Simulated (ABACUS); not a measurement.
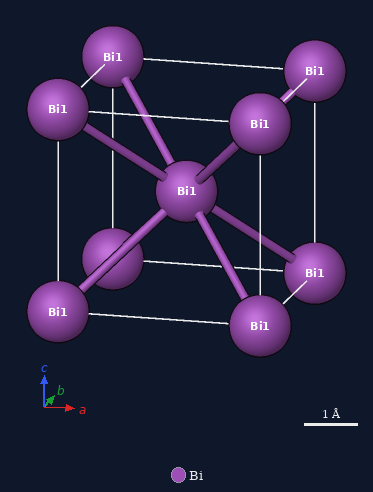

Fig. 1: The structure (ball-and-stick view of the cell 2 times as large as that of the calculation, set on its symmetry axes, seen slightly off an axis; atoms are numbered from 1 in the order of the input).

Band-structure run, with input and output: Bi

The run: band-structure run of Bi (Im-3m, 1 atom in the cell). Method and program: Kohn-Sham DFT of a periodic cell, SCAN, SG15 ONCV 1.2 PBE, no spin polarisation (ABACUS 3.10.1).

The structure derives from a Materials Project entry. It belongs to a series of runs on one base structure; here: bands on the converged density.

### Input file
```
INPUT_PARAMETERS
suffix              Bi
calculation         nscf
basis_type          lcao
pseudo_dir          ./
orbital_dir         ./
symmetry            -1
dft_functional      scan
ecutwfc             100.0
pseudo_rcut         10
nspin               1
nbands              18
ks_solver           genelpa
smearing_method     fd
smearing_sigma      0.00367493
scf_thr             1e-07
scf_nmax            100
mixing_type         broyden
mixing_beta         0.7
mixing_tau          1
init_chg            file
out_band            1
```

### File STRU
```
ATOMIC_SPECIES
Bi 208.9804 Bi_ONCV_PBE-1.2.upf

NUMERICAL_ORBITAL
Bi_confined-atom_8au_2s2p2d.orb

LATTICE_CONSTANT
1.8897261246

LATTICE_VECTORS
-1.9814305318 1.9814305318 1.9814305318
1.9814305318 -1.9814305318 1.9814305318
1.9814305318 1.9814305318 -1.9814305318

ATOMIC_POSITIONS
Direct

Bi
0.0
1
0.0000000000 0.0000000000 0.0000000000 1 1 1
```

### File KPT
```
K_POINTS
8
Line
0.00000000 0.00000000 0.00000000 10 // G
0.50000000 -0.50000000 0.50000000 10 // H
0.00000000 0.00000000 0.50000000 10 // N
0.00000000 0.00000000 0.00000000 10 // G
0.25000000 0.25000000 0.25000000 10 // P
0.50000000 -0.50000000 0.50000000 1 // H
0.25000000 0.25000000 0.25000000 10 // P
0.00000000 0.00000000 0.50000000 1 // N
```

Run on 4 threads of Intel Xeon (Sapphire Rapids), 16 GiB of memory available, shared host.

Run as:
```bash
OMP_NUM_THREADS=1 mpirun -np 4 abacus > log
```

### What the program printed
```
ABACUS v3.10.1

               Atomic-orbital Based Ab-initio Computation at UStc

 ------------------------------------------------------------------------------------

 READING GENERAL INFORMATION
                           global_out_dir = OUT.Bi/
                           global_in_card = INPUT
                               pseudo_dir = ./
                              orbital_dir = ./
                                    DSIZE = 4
                                    GSIZE = 1

 READING UNITCELL INFORMATION
                                    ntype = 1
                  lattice constant (Bohr) = 1.88973
              lattice constant (Angstrom) = 1

 READING ATOM TYPE 1
                               atom label = Bi
                      L=0, number of zeta = 2
                      L=1, number of zeta = 2
                      L=2, number of zeta = 2
             number of atom for this type = 1

                        TOTAL ATOM NUMBER = 1
DIRECT COORDINATES
    atom                   x                   y                   z     mag                  vx                  vy                  vz
taud_Bi1            0.0000000000        0.0000000000        0.0000000000  0.0000        0.0000000000        0.0000000000        0.0000000000

                          Volume (Bohr^3) = 209.987
                             Volume (A^3) = 31.1169

 Lattice vectors: (Cartesian coordinate: in unit of a_0)
             -1.98143            +1.98143            +1.98143
             +1.98143            -1.98143            +1.98143
             +1.98143            +1.98143            -1.98143
 Reciprocal vectors: (Cartesian coordinate: in unit of 2 pi/a_0)
                   +0           +0.252343           +0.252343
            +0.252343                  +0           +0.252343
            +0.252343           +0.252343                  +0
 The esolver type has been set to : ksdft_lcao

                PAO radial cut off (Bohr) = 10

 Read in pseudopotential file is Bi_ONCV_PBE-1.2.upf
                     pseudopotential type = NC
          exchange-correlation functional = PBE
                 nonlocal core correction = 0
                        valence electrons = 15
                                     lmax = 3
                           number of zeta = 0
                     number of projectors = 8
                           L of projector = 0
                           L of projector = 0
                           L of projector = 1
                           L of projector = 1
                           L of projector = 2
                           L of projector = 2
                           L of projector = 3
                           L of projector = 3
 XC functional updated to : scan
          exchange-correlation functional = SCAN
     initial pseudo atomic orbital number = 0

 SETUP THE ELECTRONS NUMBER
            electron number of element Bi = 15
      total electron number of element Bi = 15
            AUTOSET number of electrons:  = 15
                           occupied bands = 8
                                   NLOCAL = 18
                                   NBANDS = 18
                                   NBANDS = 18
                                   NLOCAL = 18

%%%%%%%%%%%%%%%%%%%%%%%%%%%%%%%%%%%%%%%%%%%%%%%%%%%%%%%%%%%%%%%%%%%%%%%%%%%%%%%%%%%%%%%%%%%%%%%%%%%%%%%%%%
 Warning: the number of valence electrons in pseudopotential > 5 for Bi: [Xe] 4f14 5d10 6s2 6p3
 Pseudopotentials with additional electrons can yield (more) accurate outcomes, but may be less efficient.
 If you're confident that your chosen pseudopotential is appropriate, you can safely ignore this warning.
%%%%%%%%%%%%%%%%%%%%%%%%%%%%%%%%%%%%%%%%%%%%%%%%%%%%%%%%%%%%%%%%%%%%%%%%%%%%%%%%%%%%%%%%%%%%%%%%%%%%%%%%%%

 SETUP THE PLANE WAVE BASIS
 energy cutoff for charge/potential (unit:Ry) = 400
            fft grid for charge/potential = [ 45, 45, 45 ]
                        fft grid division = [ 3, 3, 3 ]
        big fft grid for charge/potential = [ 15, 15, 15 ]
                                     nbxx = 900
                                     nrxx = 24300

 SETUP PLANE WAVES FOR CHARGE/POTENTIAL
                    number of plane waves = 28483
                         number of sticks = 1259

 PARALLEL PW FOR CHARGE/POTENTIAL
     PROC   COLUMNS(POT)             PW
        1            315           7122
        2            314           7119
        3            315           7121
        4            315           7121
 --------------- sum -------------------
        4           1259          28483
                            number of |g| = 258
                                  max |g| = 36.1685
                                  min |g| = 0.127354

----------- Double Check Mixing Parameters Begin ------------
mixing_type: broyden
mixing_beta: 0.7
mixing_gg0: 1
mixing_gg0_min: 0.1
mixing_ndim: 8
----------- Double Check Mixing Parameters End ------------

 SETUP K-POINTS
                                    nspin = 1
                                   nkstot = 62
K-POINTS DIRECT COORDINATES
 KPOINTS    DIRECT_X    DIRECT_Y    DIRECT_Z  WEIGHT
       1  0.00000000  0.00000000  0.00000000  1.0000
       2  0.05000000 -0.05000000  0.05000000  1.0000
       3  0.10000000 -0.10000000  0.10000000  1.0000
       4  0.15000000 -0.15000000  0.15000000  1.0000
       5  0.20000000 -0.20000000  0.20000000  1.0000
       6  0.25000000 -0.25000000  0.25000000  1.0000
       7  0.30000000 -0.30000000  0.30000000  1.0000
       8  0.35000000 -0.35000000  0.35000000  1.0000
       9  0.40000000 -0.40000000  0.40000000  1.0000
      10  0.45000000 -0.45000000  0.45000000  1.0000
      11  0.50000000 -0.50000000  0.50000000  1.0000
      12  0.45000000 -0.45000000  0.50000000  1.0000
      13  0.40000000 -0.40000000  0.50000000  1.0000
      14  0.35000000 -0.35000000  0.50000000  1.0000
      15  0.30000000 -0.30000000  0.50000000  1.0000
      16  0.25000000 -0.25000000  0.50000000  1.0000
      17  0.20000000 -0.20000000  0.50000000  1.0000
      18  0.15000000 -0.15000000  0.50000000  1.0000
      19  0.10000000 -0.10000000  0.50000000  1.0000
      20  0.05000000 -0.05000000  0.50000000  1.0000
      21  0.00000000  0.00000000  0.50000000  1.0000
      22  0.00000000  0.00000000  0.45000000  1.0000
      23  0.00000000  0.00000000  0.40000000  1.0000
      24  0.00000000  0.00000000  0.35000000  1.0000
      25  0.00000000  0.00000000  0.30000000  1.0000
      26  0.00000000  0.00000000  0.25000000  1.0000
      27  0.00000000  0.00000000  0.20000000  1.0000
      28  0.00000000  0.00000000  0.15000000  1.0000
      29  0.00000000  0.00000000  0.10000000  1.0000
      30  0.00000000  0.00000000  0.05000000  1.0000
[... 32 further k points ...]

           k-point number in this process = 62
       minimum distributed K point number = 62

[... K-POINTS CARTESIAN COORDINATES: 62 rows ...]

[... K-POINTS DIRECT COORDINATES: 62 rows ...]

 SETUP PLANE WAVES FOR WAVE FUNCTIONS
     energy cutoff for wavefunc (unit:Ry) = 100
              fft grid for wave functions = [ 45, 45, 45 ]
                    number of plane waves = 4537
                         number of sticks = 375

 PARALLEL PW FOR WAVE FUNCTIONS
     PROC   COLUMNS(POT)             PW
        1             94           1135
        2             93           1134
        3             94           1134
        4             94           1134
 --------------- sum -------------------
        4            375           4537

 SET NONLOCAL PSEUDOPOTENTIAL PROJECTORS
 max number of nonlocal projetors among all species is 8

 -------------------------------------------
 NONSELF-CONSISTENT
 -------------------------------------------

 SETUP SEARCHING RADIUS FOR PROGRAM TO SEARCH ADJACENT ATOMS
                  longest orb rcut (Bohr) = 8
   longest nonlocal projector rcut (Bohr) = 3.76
                     search radius (Bohr) = 23.5
              searching radius is (Bohr)) = 23.5
         searching radius unit is (Bohr)) = 1.89
                         PeriodicBoundary = 1
                        Radius(unit:lat0) = 12.4
                                   glayer = [ 6, 6, 6 ]
                             glayer_minus = [ 5, 5, 5 ]

Find the coordinate range of the input atom(unit:lat0).
                                  min_tau = [ -29.7, -29.7, -29.7 ]
                                  max_tau = [ 29.7, 29.7, 29.7 ]
                                BoxNumber = [ 11, 11, 11 ]

 SETUP EXTENDED REAL SPACE GRID FOR GRID INTEGRATION
                          real space grid = [ 45, 45, 45 ]
                 big cell numbers in grid = [ 15, 15, 15 ]
             meshcell numbers in big cell = [ 3, 3, 3 ]
                        extended fft grid = [ 23, 23, 23 ]
                dimension of extened grid = [ 62, 62, 62 ]
                            UnitCellTotal = 125
              Atom number in sub-FFT-grid = 1
    Local orbitals number in sub-FFT-grid = 18
                                ParaV.nnr = 12069
                                 init_chg = file
 try to read charge from file
 Read in the charge density: OUT.Bi//Bi-CHARGE-DENSITY.restart
 try to read kinetic energy density from file
 Read in the kinetic energy density: OUT.Bi//Bi-TAU-DENSITY.restart

 LCAO ALGORITHM --------------- ION=   1  ELEC=   1--------------------------------
[... levels at 62 k points of this process ...]

 Density error is 0.00000000000
----------------------------------------------------------
     Energy           Rydberg                 eV
----------------------------------------------------------
 E_KohnSham     -135.3091498283      -1840.9754292011
 E_KS(sigma->0) -135.3090736637      -1840.9743929283
 E_Harris       -135.3091498283      -1840.9754292011
 E_band         -5.3131212842        -72.2887236300
 E_one_elec     -36.8152329238       -500.8969409614
 E_Hartree      25.9545710391        353.1300552774
 E_xc           -15.1069129541       -205.5400953654
 E_Ewald        -109.3414226603      -1487.6663756060
 E_entropy(-TS) -0.0001523292        -0.0020725457
 E_descf        0.0000000000         0.0000000000
 E_exx          0.0000000000         0.0000000000
 E_Fermi        0.8484670983         11.5439871028
----------------------------------------------------------

 charge density convergence is achieved
 final etot is -1840.9754292 eV
 EFERMI = 11.543987103 eV

 STATE ENERGY(eV) AND OCCUPATIONS    NSPIN == 1
 1/62 kpoint (Cartesian) = 0.0000 0.0000 0.0000 (893 pws)
       1       -10.3427      0.0322581
       2       -10.3427      0.0322581
       3       -10.3427      0.0322581
       4       -10.1787      0.0322581
       5       -10.1787      0.0322581
       6       -2.10825      0.0322581
       7        17.1456    7.13660e-51
       8        17.1456    7.13660e-51
       9        17.1456    7.13660e-51
      10        22.4503        0.00000
      11        24.7852        0.00000
      12        24.7852        0.00000
      13        24.7852        0.00000
      14        27.2217        0.00000
      15        27.2217        0.00000
      16        61.7210        0.00000
      17        61.7210        0.00000
      18        61.7210        0.00000

 2/62 kpoint (Cartesian) = 0.0000 0.025234 0.0000 (889 pws)
       1       -10.3384      0.0322581
       2       -10.3384      0.0322581
       3       -10.3367      0.0322581
       4       -10.1828      0.0322581
       5       -10.1782      0.0322581
       6       -2.01333      0.0322581
       7        16.4612    6.28746e-45
       8        16.8519    2.53951e-48
       9        16.8519    2.53951e-48
      10        23.1335        0.00000
      11        24.8706        0.00000
      12        24.8709        0.00000
      13        24.8709        0.00000
      14        26.4021        0.00000
      15        27.6198        0.00000
      16        61.0996        0.00000
      17        61.0996        0.00000
      18        67.5707        0.00000

 3/62 kpoint (Cartesian) = 0.0000 0.050469 0.0000 (891 pws)
       1       -10.3254      0.0322581
       2       -10.3254      0.0322581
       3       -10.3194      0.0322581
       4       -10.1950      0.0322581
       5       -10.1782      0.0322581
       6       -1.73063      0.0322581
       7        15.0551    1.02602e-32
       8        16.0726    1.49231e-41
       9        16.0726    1.49231e-41
      10        24.4134        0.00000
      11        24.4988        0.00000
      12        25.0652        0.00000
      13        25.0652        0.00000
      14        25.1332        0.00000
      15        28.8581        0.00000
      16        54.1211        0.00000
      17        54.1211        0.00000
      18        54.5120        0.00000

 4/62 kpoint (Cartesian) = 0.0000 0.075703 0.0000 (894 pws)
       1       -10.3038      0.0322581
       2       -10.3038      0.0322581
       3       -10.2925      0.0322581
       4       -10.2140      0.0322581
       5       -10.1824      0.0322581
       6       -1.26697      0.0322581
       7        13.5852    6.00902e-20
       8        15.0217    2.00154e-32
       9        15.0217    2.00154e-32
      10        22.4255        0.00000
      11        25.2298        0.00000
      12        25.2298        0.00000
      13        25.5086        0.00000
      14        25.5927        0.00000
      15        31.0282        0.00000
      16        40.4813        0.00000
      17        45.5918        0.00000
      18        45.5918        0.00000

 5/62 kpoint (Cartesian) = 0.0000 0.10094 0.0000 (888 pws)
       1       -10.2745      0.0322581
       2       -10.2745      0.0322581
       3       -10.2585      0.0322581
       4       -10.2382      0.0322581
       5       -10.1949      0.0322581
       6      -0.637053      0.0322581
       7        12.2814    1.26972e-08
       8        13.8979    1.15500e-22
       9        13.8979    1.15500e-22
      10        20.6522    2.48726e-81
      11        25.4714        0.00000
      12        25.4714        0.00000
      13        26.2006        0.00000
      14        26.2859        0.00000
      15        33.4536        0.00000
      16        34.6371        0.00000
      17        43.0159        0.00000
      18        43.0159        0.00000

 6/62 kpoint (Cartesian) = 0.0000 0.12617 0.0000 (881 pws)
       1       -10.2652      0.0322581
       2       -10.2389      0.0322581
       3       -10.2389      0.0322581
       4       -10.2209      0.0322581
       5       -10.2181      0.0322581
       6       0.130628      0.0322581
       7        11.2198      0.0322088
       8        12.8328    2.06336e-13
       9        12.8328    2.06336e-13
      10        19.2675    2.64646e-69
      11        25.7353        0.00000
      12        26.0751        0.00000
      13        26.0751        0.00000
      14        27.2701        0.00000
      15        31.3732        0.00000
      16        38.2244        0.00000
      17        44.2797        0.00000
      18        44.2797        0.00000

[... levels at 56 further k points ...]

 --------------------------------------------
 !FINAL_ETOT_IS -1840.975429201126 eV
 --------------------------------------------

 Output bands in file: OUT.Bi/BANDS_1.dat
```

### Standard output
```
ABACUS v3.10.1

               Atomic-orbital Based Ab-initio Computation at UStc

 dft_functional readin is: scan
 dft_functional in pseudopot file is: PBE
 Please make sure this is what you need

%%%%%%%%%%%%%%%%%%%%%%%%%%%%%%%%%%%%%%%%%%%%%%%%%%%%%%%%%%%%%%%%%%%%%%%%%%%%%%%%%%%%%%%%%%%%%%%%%%%%%%%%%
 Warning: the number of valence electrons in pseudopotential > 5 for Bi: [Xe] 4f14 5d10 6s2 6p3
 Pseudopotentials with additional electrons can yield (more) accurate outcomes, but may be less efficient.
 If you're confident that your chosen pseudopotential is appropriate, you can safely ignore this warning.
%%%%%%%%%%%%%%%%%%%%%%%%%%%%%%%%%%%%%%%%%%%%%%%%%%%%%%%%%%%%%%%%%%%%%%%%%%%%%%%%%%%%%%%%%%%%%%%%%%%%%%%%%

 UNIFORM GRID DIM        : 45 * 45 * 45
 UNIFORM GRID DIM(BIG)   : 15 * 15 * 15
 ---------------------------------------------------------
 ---------------------------------------------------------
 SPIN    KPOINTS         PROCESSORS  THREADS     NBASE
 1       62              4           4           18
 ---------------------------------------------------------
 Use Systematically Improvable Atomic bases
 ---------------------------------------------------------
 ELEMENT ORBITALS        NBASE       NATOM       XC
 Bi      2s2p2d-8au      18          1
 ---------------------------------------------------------
 Initial plane wave basis and FFT box
 ---------------------------------------------------------
 -------------------------------------------
 NONSELF-CONSISTENT :
 -------------------------------------------
 START CHARGE      : file
 ITER       ETOT/eV          EDIFF/eV         DRHO         DKIN     TIME/s
 GE1     -1.84097543e+03   0.00000000e+00   0.0000e+00   0.0000e+00   0.50
```

### Key numbers

```json
{"quantity": "outcome", "value": "converged"}
{"quantity": "space group (tolerance 0.01 Å)", "value": "Im-3m (229)"}
{"quantity": "electrons treated", "value": "15"}
{"quantity": "Fermi energy of the self-consistent step", "value": "12.026 eV"}
{"quantity": "wall time", "value": "0.83 s (CPU time 3.1 s)"}
{"quantity": "peak memory", "value": "0.36 GiB"}
```

### Remarks

Points of doubt noted for this run: home made orbitals. Spin–orbit coupling is left out, which matters for Bi.
